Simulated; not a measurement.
## Run report: Se, geometry relaxation (part 1 of 2)

System: Se (P3₂21, 3 atoms in the cell).
Method: DFT LDA, scalar-relativistic, plane waves, PAW, no spin polarisation.

The structure derives from an entry of the Crystallography Open Database. Figures and captions count atoms from 1; the log counts them from 0 in places.

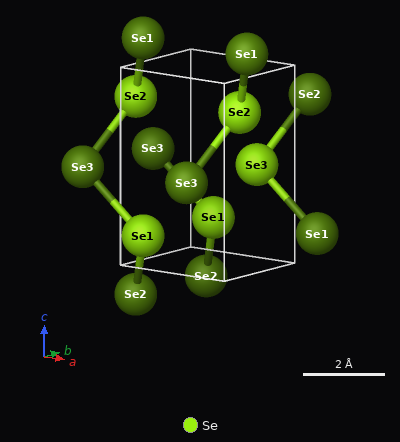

**Figure 1.** The structure as given in the input (ball-and-stick view of the cell of the calculation, seen slightly off an axis; neighbours outside the cell are drawn fainter; atoms are numbered from 1 in the order of the input). An atom can appear more than once, as a periodic image.

### The input
```yaml
crystal:
  lattice:
    - [4.35517, 0.0, 0.0]
    - [-2.177585, 3.7716878578, 0.0]
    - [0.0, 0.0, 4.94945]
  atoms:
    - { symbol: Se, position: [0.217, 0.0, 0.1666666667] }
    - { symbol: Se, position: [0.0, 0.217, 0.8333333333] }
    - { symbol: Se, position: [0.783, 0.783, 0.5] }
basis:
  ecutwfc: 420
kpoints:
  mp_grid: { grid: [6, 6, 4] }
hamiltonian:
  xc: lda
scf:
  occupations: { method: gaussian, width: 0.1 }
output:
  forces: true
  stress: true
  eigenvalues: true
relax:
  adjacent_minimum: "off"
  f_tol: 0.05
  max_steps: 80
  cell: { stress_tol: 0.5 }
```

Machine: 1 thread of Intel Xeon @ 2.50GHz (Skylake/Cascade Lake), 189 GiB of memory available, shared host.

Launch command:
```bash
dft run input.yaml --threads 1 --pin off --max-ram 3072MiB --backend cpu --events-out ev --progress --plain --runs-dir out
```

### The program's output
```
Engine: dft, x86_64-unknown-linux-gnu
Pseudopotentials: kind: paw
Pseudopotential: Se, paw, valence charge 16, recommended cutoff 420 eV (normal), Se.paw
Functional definition: SPW92
  exchange = slater_x
  correlation = pw_c
Crystal: 3 atoms, lattice volume = 81.301 Å³
Basis set: ecut = 420 eV, 1583 PW (Γ)
Bands: 29, of which v1, the nominal top of the filled ones, is band 24 counted from 1 (23 counted from 0)
Symmetry: 6 space group operations
Space group: P3221 (ITA 154), of the structure as read, at distance tolerance 4.3e-5 Å
k-points: 24 of 144 (time reversal used)
Non-local potential: Se, projectors of the file, l = 0: 2, l = 1: 2, l = 2: 3, l = 3: 1
PAW form: soft (Blöchl's): semilocal exchange-correlation on the pseudo side does not see the compensation charge
PAW frozen core: Se, regenerated for the run's functional, and the local potential with it (the file was generated under x = pbe(κ = 0.804, μ = 0.2195149727645171), c = pbe(β = 0.06672455060314922))
PAW one-centre angular grid: Se, 590 points (default); XC on 64 Gauss nodes
Initial density: superposition of atomic densities (neutral atoms: chi_scale 0, normalization atom), corrected by the library's trained network
Initial wavefunctions: pseudopotential atomic-orbital guess
Functional: x = slater, c = lda
SCF iter   1: F=—  HF=-16149.567199 eV  |F-HF|=—  |Δ(HF+E_count)|=         —  Δρ=4.96e-3  dr2=8.44e-3  ethr=1.77e-3  ⟨swp⟩=5.5  Hψ=3081  notcnv=0
preconditioner: auto → Resta (q_TF=auto, 2.499 Å⁻¹)  ε∞=3.7  [insulator: Δε(μ)=0.867 eV  Ē_g=10.555 eV  σ=0.100 eV  W_gap=1.00  n_scr=20 (ndim 8)  ℏωp=17.5 eV  f_vac=0.102  D(μ)=0.00/eV (n_scr^D=0)  ε∞_Penn≈3.7]
SCF iter   2: F=—  HF=-16149.565385 eV  |F-HF|=—  |Δ(HF+E_count)|=   1.81e-3  Δρ=2.70e-3  dr2=2.72e-3  ethr=1.76e-5  ⟨swp⟩=1.0  Hψ=888  notcnv=0
SCF iter   3: F=—  HF=-16149.565018 eV  |F-HF|=—  |Δ(HF+E_count)|=   3.67e-4  Δρ=2.43e-4  dr2=6.80e-5  ethr=5.66e-6  ⟨swp⟩=2.0  Hψ=862  notcnv=0
SCF iter   4: F=—  HF=-16149.565019 eV  |F-HF|=—  |Δ(HF+E_count)|=   1.58e-6  Δρ=9.08e-5  dr2=7.93e-6  ethr=1.42e-7  ⟨swp⟩=2.0  Hψ=1150  notcnv=0
SCF iter   5: F=—  HF=-16149.565022 eV  |F-HF|=—  |Δ(HF+E_count)|=   2.19e-6  Δρ=2.34e-5  dr2=5.65e-7  ethr=1.65e-8  ⟨swp⟩=2.0  Hψ=1248  notcnv=0
SCF iter   6: F=-16149.565021 eV  HF=-16149.565022 eV  |F-HF|=2.70e-8  |Δ(HF+E_count)|=   5.75e-8  Δρ=6.96e-6  dr2=4.68e-8  ethr=2.08e-10  ⟨swp⟩=7.4  Hψ=3236  notcnv=0
SCF 1 converged in 6 iterations: F = -16149.565021 eV  dr2 = 4.68e-8
  greatest PAW one-centre occupation: 1.000 electrons in one spin orbital (limit 2), on the Se atom at site 2 (counted from 0), in its partial waves of l = 2
relax step   1: F+E_penalty+E_count = -16149.56502149 eV  Δ(F+E_penalty+E_count) = +0.000e0 eV  max|allowed force component| = 9.144e-1 eV/Å  Δτ_max = 0.0000 Å  P = +1.376 GPa  Ω = 81.301 Å³  (6 SCF iters, dr2 threshold 1.00e-7 eV, accepted)
Crystal: 3 atoms, lattice volume = 72.073 Å³
Basis set: ecut = 420 eV, 1409 PW (Γ)
Initial density: handed on by an earlier stage of this run
Initial wavefunctions: those handed on with the density
iter 1 solved again at ethr=2.48e-5 eV; its pass at ethr=3.10e-3 eV (dr2=1.19e-2 eV) is discarded
SCF iter   1: F=—  HF=-16149.708180 eV  |F-HF|=—  |Δ(HF+E_count)|=         —  Δρ=6.05e-3  dr2=1.18e-2  ethr=2.48e-5  ⟨swp⟩=2.0  Hψ=3774  notcnv=0
preconditioner: auto → Resta (q_TF=auto, 2.550 Å⁻¹)  ε∞=4.1  [insulator: Δε(μ)=0.635 eV  Ē_g=10.596 eV  σ=0.100 eV  W_gap=1.00  n_scr=20 (ndim 8)  ℏωp=18.6 eV  f_vac=0.035  D(μ)=0.00/eV (n_scr^D=0)  ε∞_Penn≈4.1]
SCF iter   2: F=—  HF=-16149.706594 eV  |F-HF|=—  |Δ(HF+E_count)|=   1.59e-3  Δρ=3.29e-3  dr2=3.56e-3  ethr=2.45e-5  ⟨swp⟩=1.0  Hψ=696  notcnv=0
SCF iter   3: F=—  HF=-16149.706169 eV  |F-HF|=—  |Δ(HF+E_count)|=   4.25e-4  Δρ=2.88e-4  dr2=4.64e-5  ethr=7.41e-6  ⟨swp⟩=2.5  Hψ=929  notcnv=0
SCF iter   4: F=—  HF=-16149.706156 eV  |F-HF|=—  |Δ(HF+E_count)|=   1.32e-5  Δρ=1.30e-4  dr2=1.19e-5  ethr=9.66e-8  ⟨swp⟩=2.0  Hψ=1272  notcnv=0
SCF iter   5: F=—  HF=-16149.706157 eV  |F-HF|=—  |Δ(HF+E_count)|=   6.05e-7  Δρ=3.06e-5  dr2=7.61e-7  ethr=2.47e-8  ⟨swp⟩=2.2  Hψ=948  notcnv=0
SCF iter   6: F=-16149.706157 eV  HF=-16149.706157 eV  |F-HF|=7.17e-10  |Δ(HF+E_count)|=   2.98e-7  Δρ=5.83e-6  dr2=3.11e-8  ethr=6.25e-10  ⟨swp⟩=5.0  Hψ=2825  notcnv=0
SCF 2 converged in 6 iterations: F = -16149.706157 eV  dr2 = 3.11e-8
  greatest PAW one-centre occupation: 1.000 electrons in one spin orbital (limit 2), on the Se atom at site 0 (counted from 0), in its partial waves of l = 2
relax step   2: F+E_penalty+E_count = -16149.70615681 eV  Δ(F+E_penalty+E_count) = -1.411e-1 eV  max|allowed force component| = 3.920e-1 eV/Å  Δτ_max = 0.1078 Å  P = +2.016 GPa  Ω = 72.073 Å³  energy of the carried Pulay correction = +1.816e-3 eV  (6 SCF iters, dr2 threshold 3.00e-7 eV, accepted)
Crystal: 3 atoms, lattice volume = 71.762 Å³
Basis set: ecut = 420 eV, 1397 PW (Γ)
iter 1 solved again at ethr=1.21e-5 eV; its pass at ethr=3.10e-3 eV (dr2=5.83e-3 eV) is discarded
SCF iter   1: F=—  HF=-16149.762835 eV  |F-HF|=—  |Δ(HF+E_count)|=         —  Δρ=3.10e-3  dr2=5.88e-3  ethr=1.21e-5  ⟨swp⟩=1.7  Hψ=4173  notcnv=0
preconditioner: auto → Resta (q_TF=auto, 2.551 Å⁻¹)  ε∞=4.2  [insulator: Δε(μ)=0.604 eV  Ē_g=10.416 eV  σ=0.100 eV  W_gap=1.00  n_scr=22 (ndim 8)  ℏωp=18.6 eV  f_vac=0.035  D(μ)=0.00/eV (n_scr^D=0)  ε∞_Penn≈4.2]
SCF iter   2: F=—  HF=-16149.761477 eV  |F-HF|=—  |Δ(HF+E_count)|=   1.36e-3  Δρ=1.62e-3  dr2=1.75e-3  ethr=1.21e-5  ⟨swp⟩=2.0  Hψ=1191  notcnv=0
SCF iter   3: F=—  HF=-16149.761026 eV  |F-HF|=—  |Δ(HF+E_count)|=   4.51e-4  Δρ=2.75e-4  dr2=7.48e-5  ethr=3.64e-6  ⟨swp⟩=2.0  Hψ=909  notcnv=0
SCF iter   4: F=—  HF=-16149.760987 eV  |F-HF|=—  |Δ(HF+E_count)|=   3.90e-5  Δρ=1.24e-4  dr2=8.36e-6  ethr=1.56e-7  ⟨swp⟩=2.0  Hψ=1272  notcnv=0
SCF iter   5: F=-16149.760987 eV  HF=-16149.760987 eV  |F-HF|=2.29e-8  |Δ(HF+E_count)|=   3.37e-7  Δρ=1.55e-5  dr2=1.64e-7  ethr=6.25e-10  ⟨swp⟩=4.5  Hψ=3793  notcnv=0
SCF 3 converged in 5 iterations: F = -16149.760987 eV  dr2 = 1.64e-7
relax step   3: F+E_penalty+E_count = -16149.76098692 eV  Δ(F+E_penalty+E_count) = -5.483e-2 eV  max|allowed force component| = 4.574e-2 eV/Å  Δτ_max = 0.0375 Å  P = -0.784 GPa  Ω = 71.762 Å³  energy of the carried Pulay correction = +1.884e-3 eV  (5 SCF iters, dr2 threshold 3.00e-7 eV, accepted)
Crystal: 3 atoms, lattice volume = 67.424 Å³
Basis set: ecut = 420 eV, 1337 PW (Γ)
iter 1 solved again at ethr=5.65e-6 eV; its pass at ethr=3.10e-3 eV (dr2=2.71e-3 eV) is discarded
SCF iter   1: F=—  HF=-16149.769551 eV  |F-HF|=—  |Δ(HF+E_count)|=         —  Δρ=2.77e-3  dr2=2.89e-3  ethr=5.65e-6  ⟨swp⟩=2.6  Hψ=4595  notcnv=0
preconditioner: auto → Resta (q_TF=auto, 2.578 Å⁻¹)  ε∞=4.3  [insulator: Δε(μ)=0.261 eV  Ē_g=10.551 eV  σ=0.100 eV  W_gap=0.93  n_scr=22 (ndim 8)  ℏωp=19.2 eV  f_vac=0.016  D(μ)=0.08/eV (n_scr^D=0)  ε∞_Penn≈4.3]
SCF iter   2: F=—  HF=-16149.769073 eV  |F-HF|=—  |Δ(HF+E_count)|=   4.78e-4  Δρ=1.54e-3  dr2=9.60e-4  ethr=5.65e-6  ⟨swp⟩=1.0  Hψ=696  notcnv=0
SCF iter   3: F=—  HF=-16149.768898 eV  |F-HF|=—  |Δ(HF+E_count)|=   1.75e-4  Δρ=1.47e-4  dr2=1.12e-5  ethr=2.00e-6  ⟨swp⟩=2.0  Hψ=912  notcnv=0
SCF iter   4: F=—  HF=-16149.768900 eV  |F-HF|=—  |Δ(HF+E_count)|=   2.51e-6  Δρ=3.53e-5  dr2=9.80e-7  ethr=2.33e-8  ⟨swp⟩=2.1  Hψ=1116  notcnv=0
SCF iter   5: F=-16149.768900 eV  HF=-16149.768900 eV  |F-HF|=5.49e-8  |Δ(HF+E_count)|=   3.24e-7  Δρ=1.04e-5  dr2=8.17e-8  ethr=6.25e-10  ⟨swp⟩=7.2  Hψ=3833  notcnv=0
SCF 4 converged in 5 iterations: F = -16149.768900 eV  dr2 = 8.17e-8
relax step   4: F+E_penalty+E_count = -16149.76889994 eV  Δ(F+E_penalty+E_count) = -7.913e-3 eV  max|allowed force component| = 4.908e-3 eV/Å  Δτ_max = 0.0399 Å  P = +1.058 GPa  Ω = 67.424 Å³  energy of the carried Pulay correction = +2.886e-3 eV  (5 SCF iters, dr2 threshold 3.00e-7 eV, accepted)
Crystal: 3 atoms, lattice volume = 69.493 Å³
iter 1 solved again at ethr=1.18e-6 eV; its pass at ethr=3.10e-3 eV (dr2=5.68e-4 eV) is discarded
SCF iter   1: F=—  HF=-16149.773974 eV  |F-HF|=—  |Δ(HF+E_count)|=         —  Δρ=1.19e-3  dr2=5.69e-4  ethr=1.18e-6  ⟨swp⟩=2.0  Hψ=4126  notcnv=0
preconditioner: auto → Resta (q_TF=auto, 2.565 Å⁻¹)  ε∞=4.3  [insulator: Δε(μ)=0.335 eV  Ē_g=10.477 eV  σ=0.100 eV  W_gap=0.98  n_scr=22 (ndim 8)  ℏωp=18.9 eV  f_vac=0.026  D(μ)=0.03/eV (n_scr^D=0)  ε∞_Penn≈4.3]
SCF iter   2: F=—  HF=-16149.773880 eV  |F-HF|=—  |Δ(HF+E_count)|=   9.41e-5  Δρ=6.79e-4  dr2=2.06e-4  ethr=1.18e-6  ⟨swp⟩=1.0  Hψ=696  notcnv=0
SCF iter   3: F=—  HF=-16149.773845 eV  |F-HF|=—  |Δ(HF+E_count)|=   3.49e-5  Δρ=8.29e-5  dr2=3.31e-6  ethr=4.29e-7  ⟨swp⟩=2.0  Hψ=912  notcnv=0
SCF iter   4: F=—  HF=-16149.773846 eV  |F-HF|=—  |Δ(HF+E_count)|=   6.53e-7  Δρ=2.22e-5  dr2=3.64e-7  ethr=6.25e-10  ⟨swp⟩=7.9  Hψ=3900  notcnv=0
SCF iter   5: F=-16149.773846 eV  HF=-16149.773846 eV  |F-HF|=2.74e-8  |Δ(HF+E_count)|=   3.24e-8  Δρ=8.36e-6  dr2=4.42e-8  ethr=6.25e-10  ⟨swp⟩=5.0  Hψ=2887  notcnv=0
SCF 5 converged in 5 iterations: F = -16149.773846 eV  dr2 = 4.42e-8
relax step   5: F+E_penalty+E_count = -16149.77384600 eV  Δ(F+E_penalty+E_count) = -4.946e-3 eV  max|allowed force component| = 2.219e-2 eV/Å  Δτ_max = 0.0202 Å  P = -0.160 GPa  Ω = 69.493 Å³  energy of the carried Pulay correction = +2.395e-3 eV  (5 SCF iters, dr2 threshold 3.00e-7 eV, accepted)
Initial wavefunctions: pseudopotential atomic-orbital guess (no wavefunctions were taken with the density)
iter 1 solved again at ethr=3.70e-8 eV; its pass at ethr=3.10e-3 eV (dr2=1.78e-5 eV) is discarded
SCF iter   1: F=—  HF=-16149.772147 eV  |F-HF|=—  |Δ(HF+E_count)|=         —  Δρ=3.19e-4  dr2=2.99e-6  ethr=3.70e-8  ⟨swp⟩=2.7  Hψ=4464  notcnv=0
preconditioner: auto → Resta (q_TF=auto, 2.565 Å⁻¹)  ε∞=4.3  [insulator: Δε(μ)=0.336 eV  Ē_g=10.478 eV  σ=0.100 eV  W_gap=0.98  n_scr=22 (ndim 8)  ℏωp=18.9 eV  f_vac=0.025  D(μ)=0.03/eV (n_scr^D=0)  ε∞_Penn≈4.3]
SCF iter   2: F=—  HF=-16149.772183 eV  |F-HF|=—  |Δ(HF+E_count)|=   3.66e-5  Δρ=1.64e-4  dr2=1.08e-6  ethr=6.23e-9  ⟨swp⟩=2.3  Hψ=1125  notcnv=0
SCF iter   3: F=—  HF=-16149.772196 eV  |F-HF|=—  |Δ(HF+E_count)|=   1.26e-5  Δρ=4.26e-5  dr2=9.84e-8  ethr=2.25e-9  ⟨swp⟩=1.0  Hψ=696  notcnv=0
SCF iter   4: F=-16149.772197 eV  HF=-16149.772197 eV  |F-HF|=1.59e-9  |Δ(HF+E_count)|=   8.18e-7  Δρ=2.89e-6  dr2=1.55e-9  ethr=6.25e-12  ⟨swp⟩=3.0  Hψ=3062  notcnv=0
SCF 6 converged in 4 iterations: F = -16149.772197 eV  dr2 = 1.55e-9
  greatest PAW one-centre occupation: 1.000 electrons in one spin orbital (limit 2), on the Se atom at site 1 (counted from 0), in its partial waves of l = 2
relax step   6: F+E_penalty+E_count = -16149.77219656 eV  Δ(F+E_penalty+E_count) = +1.649e-3 eV  max|allowed force component| = 2.195e-2 eV/Å  Δτ_max = 0.0000 Å  P = -0.177 GPa  Ω = 69.493 Å³  stress off target by 2.21e-1 GPa  SCF on the basis re-selected at this cell (its energy is not comparable with the rows above)  (4 SCF iters)
```

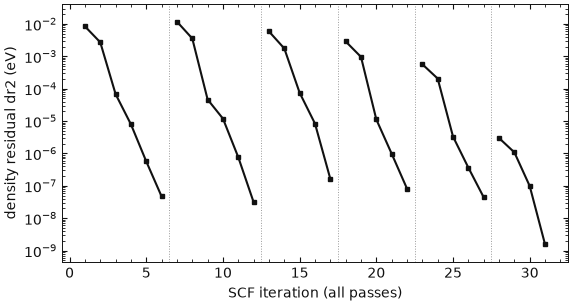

**Figure 2.** Convergence of the self-consistent field: density residual dr2 against the SCF iteration. The dotted lines part the SCF passes of the relaxation: geometry steps, rejected trials and re-solves on a re-selected basis. The 6 passes take 4 to 6 iterations each, 31 in all.

The LDA cell relaxation behind this (3 atoms in its input) took 68 s on one thread of Intel Xeon at 2.5 GHz (Skylake/Cascade Lake). The machine was shared, and the program was a development build.
